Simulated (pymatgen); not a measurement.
# Al₂HgS₄ seen with X-rays and with neutrons

Al₂HgS₄, tetragonal, space group I4̄ (No. 82), a = 5.488 Å and c = 10.260 Å. Both patterns were computed from this one structure by kinematic theory, for X-rays of 0.4959 Å and neutrons of 1.909 Å (nuclear scattering alone). The axis Q = 4π sin θ/λ doesn’t depend on the wavelength, so lines of the same planes stand at the same place.

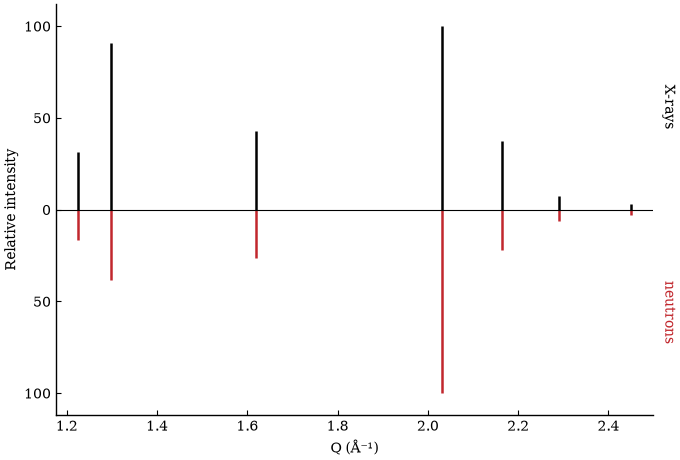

(112), at d = 3.095 Å, is the strongest line with both in the range shown. (101) goes from 91 % with X-rays to 38 % with neutrons. X-rays scatter from electrons, so Hg with 80 of them outweighs Al with 13, and the atoms' scattering falls off towards high Q. Neutrons scatter from nuclei, without such a fall-off, and with scattering lengths that have nothing to do with the number of electrons: 12.7 fm for Hg, 2.8 fm for S and 3.4 fm for Al. The X-ray pattern was computed with B factors of 1.1 to 2.0 Å², the neutron pattern with B factors of 0.8 to 1.8 Å². Both patterns are scaled to their strongest line in the range shown; lines under about 1 % are missing.

Measured cost of the runs behind these results (pymatgen, Al2HgS4), all on 1 thread of Arm Neoverse V2, shared host:

| run | wall time |
| --- | --- |
| X-ray powder pattern | 1.2 s |
| neutron powder pattern | 1.4 s |
